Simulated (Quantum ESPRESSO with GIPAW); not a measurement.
# Parts of the ⁸⁹Y shielding in Y₂SiO₅

Y₂SiO₅ in the monoclinic space group P2₁/c. Shieldings were computed by the GIPAW method with LDA in Quantum ESPRESSO, after the atoms had been relaxed with PBEsol in the given cell. The method adds up four parts: the currents of the core electrons, of the valence electrons as smooth waves, and two corrections for what these waves miss close to the nucleus, one diamagnetic and one paramagnetic.

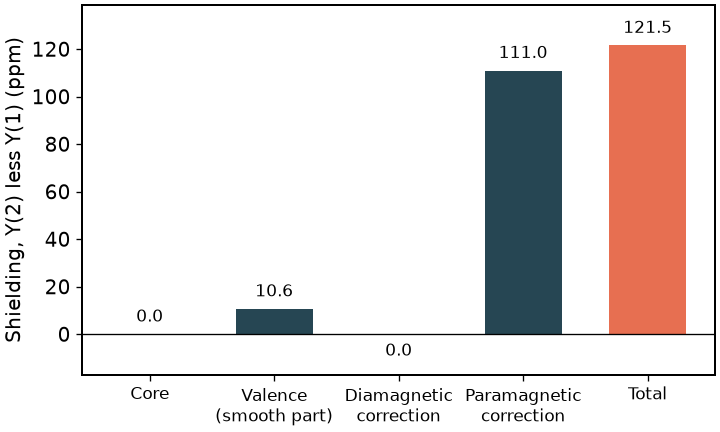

| site | neighbours | core | valence | diamagnetic corr. | paramagnetic corr. | shielding (ppm) |
| --- | --- | --- | --- | --- | --- | --- |
| Y(1) | seven O at 2.22 to 2.52 Å | 3551.4 | 56.5 | −27.9 | −1226.5 | 2353.4 |
| Y(2) | eight O at 2.24 to 2.66 Å | 3551.4 | 67.1 | −27.9 | −1115.6 | 2475.0 |

Y(2) is shielded by 121.5 ppm more than Y(1). Most of this, 111.0 ppm, comes from the paramagnetic correction. The core, though it shields strongly, is taken from the free atom and drops out of the difference. Paramagnetic currents need empty states that the field can mix in, so they answer to bonding far more than diamagnetic ones do.

Measured cost of this study's runs, whether or not they are used above (LDA, Y2SiO5, 32 atoms, k-mesh 2×2×2, cutoff 55 Ry), all on 4 MPI ranks of Arm Neoverse V1, shared host:

| program | run | wall time |
| --- | --- | --- |
| Quantum ESPRESSO's pw.x | SCF | 3.1 min |
| Quantum ESPRESSO's gipaw.x | NMR shieldings | 35 min |

Each time is that of one step. Some steps read the files of earlier runs, which need not all be listed here.

[This study's Quantum ESPRESSO runs used a patched development version (8.0dev).]
